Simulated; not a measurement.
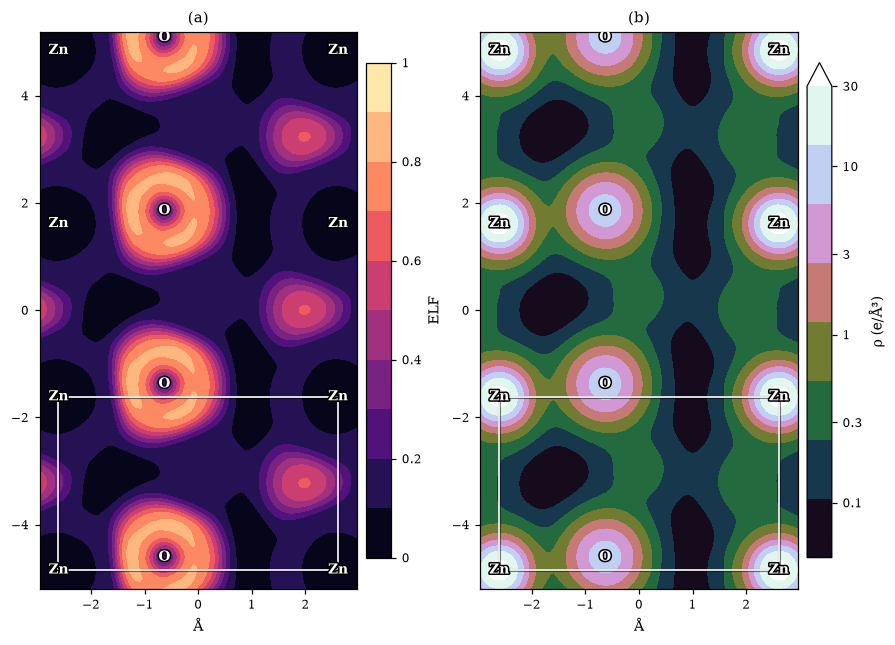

*ZnO. (a) electron localisation function; (b) valence electron density on the (100) plane of the conventional cell.*

Space group P2₁; PAW files of the earlier set (soft_1).

These are results of an electronic-structure code, DFT PBEsol, scalar-relativistic, plane waves, PAW, not measurements.

Core electrons are frozen (PAW), and the valence fields are smoothed inside the atomic spheres.

The calculation's input:

```
crystal:
  lattice:
    - [3.2309318297, 0.0, 0.0]
    - [-1.6154659148, 2.7980690424, 0.0]
    - [0.0, 0.0, 5.2153681336]
  atoms:
    - { symbol: Zn, position: [0.2927877549, 0.6666666667, 0.0015754465] }
    - { symbol: Zn, position: [0.7072122451, 0.3333333333, 0.5015754465] }
    - { symbol: O, position: [0.3670099458, 0.6666666667, 0.3805245535] }
    - { symbol: O, position: [0.6329900542, 0.3333333333, 0.8805245535] }
basis:
  ecutwfc: 520.0
kpoints:
  mp_grid: { grid: [9, 9, 6] }
hamiltonian:
  xc: pbesol
  pseudopotentials: { kind: paw, paw: { folder: soft_1 } }
scf:
  occupations: { method: gaussian, width: 0.05 }
output:
  forces: true
  stress: true
  eigenvalues: true
  write_density: true
  write_potential: true
  elf: true
  volumetric_format: npy
```

Command:

```sh
dft run input.yaml --threads 1 --pin off --max-ram 2048MiB --backend cpu --events-out ev --progress --plain --runs-dir out
```

Below, planes, directions and counts refer to the conventional cell (a = 3.23 Å, b = 5.22 Å, c = 3.23 Å, α = 90.00°, β = 120.00°, γ = 90.00°).

Describe what can be read from this map.

The section cuts through Zn and O sites.
Atoms just off the plane (Zn, 0.9 Å away and O, 0.9 Å away) can leave unmarked features too.
Between the atoms the lowest density in this plane is 0.05 e/Å³.

Metal or insulator at this level of theory?

It is gapped, with a Kohn–Sham gap of 0.68 eV on the k-point mesh (the band edges may lie off the mesh, which would make the gap smaller).

Timing: the PBEsol single point behind this (4 atoms in its input) took 15 s of wall time on one thread of Intel Xeon 6975P-C (Granite Rapids), with a peak memory of 0.54 GiB. The host was shared, and the program was a development build.
